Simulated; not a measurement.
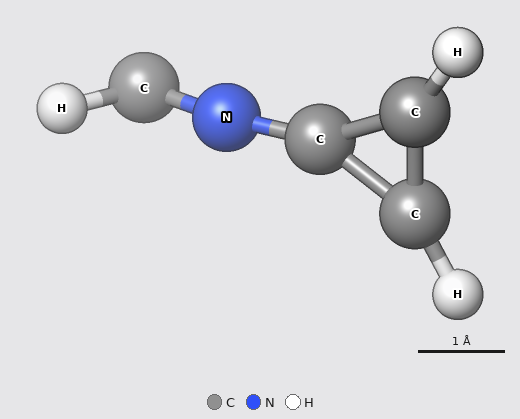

The structure (ball-and-stick view, seen at a tilt).

# Single-point calculation of C4H3N

C4H3N, computed with RKS PBE0-D4/def2-TZVPP.

The geometry comes from this level: PBE0-D4/def2-TZVP.

The input
```yaml
crystal:
  periodic: [false, false, false]
  atoms:
    - {symbol: C, position_ang: [1.334135, 1.549917, 1.308581]}
    - {symbol: C, position_ang: [0.021735, -0.095904, -0.006889]}
    - {symbol: N, position_ang: [0.595794, 0.812431, 0.612627]}
    - {symbol: C, position_ang: [-0.215787, -0.884234, -1.181754]}
    - {symbol: C, position_ang: [-0.965154, -1.130281, -0.126654]}
    - {symbol: H, position_ang: [0.958130, 2.591870, 1.285014]}
    - {symbol: H, position_ang: [0.028956, -1.128521, -2.203373]}
    - {symbol: H, position_ang: [-1.757800, -1.715276, 0.312438]}
basis:
  gaussian: {orbitals: def2-TZVPP}
hamiltonian: {xc: pbe0, dispersion: d4}
output: {orbitals: {seedname: orbitals}}
```

Run as:
```bash
dft run in.yaml --threads 2 --pin off --events-out ev --progress --plain --max-ram 4352MiB
```

Log
```
Functional definition: PBE0
  name "PBE0"
  cite "Adamo & Barone, J. Chem. Phys. 110, 6158 (1999) doi:10.1063/1.478522"
  cite "Perdew, Burke & Ernzerhof, Phys. Rev. Lett. 77, 3865 (1996) doi:10.1103/PhysRevLett.77.3865"
  parent pbe
  parameter a = 0.25
  parameter kappa = 0.804
  parameter beta = 0.06672455060314922
  exchange = (1 - a)*pbe_x(kappa = kappa, mu = beta*pi^2/3) + a*exact_x
  correlation = pbe_c(beta = beta)
1052 factors; their error is unknown
mean field evaluation 1: about -5670.4449 eV, gradient 5.0e1 eV
mean field evaluation 2: about -5669.8753 eV, gradient 5.2e1 eV
mean field evaluation 4: about -5676.1924 eV, gradient 3.1e0 eV
mean field evaluation 8: about -5676.2249 eV, gradient 5.6e-1 eV
mean field evaluation 16: about -5676.2254 eV, gradient 7.6e-5 eV
mean field -5676.22538494 eV, -208.5974354129 hartree, gradient 7.6e-5 eV, S^2 0.000000; 0 other end points of the search recorded, 0 dependent functions left out
reference -5676.22541329 eV, -208.5974364547 hartree; 17, 17 occupied and 180, 180 virtual orbitals, 1052 factors
Total energy: -5676.34601955 eV, -208.6018686529 hartree
```

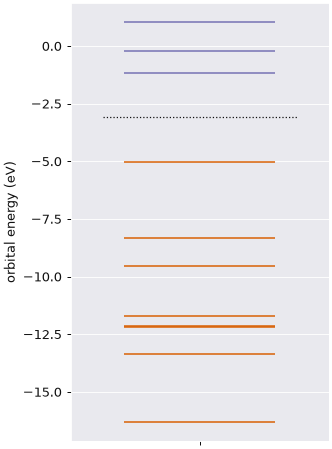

Orbital energies near the frontier; the dotted line parts filled from empty levels, and levels within 0.02 eV of each other stand side by side. Highest filled −5.02 eV, lowest empty −1.16 eV, 3.86 eV apart.

Key numbers

| quantity | value |
| --- | --- |
| outcome | converged |
| total energy | −5676.3460 eV |
| mean-field energy | −5676.2254 eV |
| dispersion energy | −0.1206 eV |
| SCF solution under orbital rotations | stable |
| HOMO | −5.02 eV |
| LUMO | −1.16 eV |
| hardware | 2 threads of Intel Xeon @ 2.50GHz, 11 GiB of memory available, shared host |
| wall time | 4.2 s (CPU time 7.9 s) |
| peak memory | 0.34 GiB |
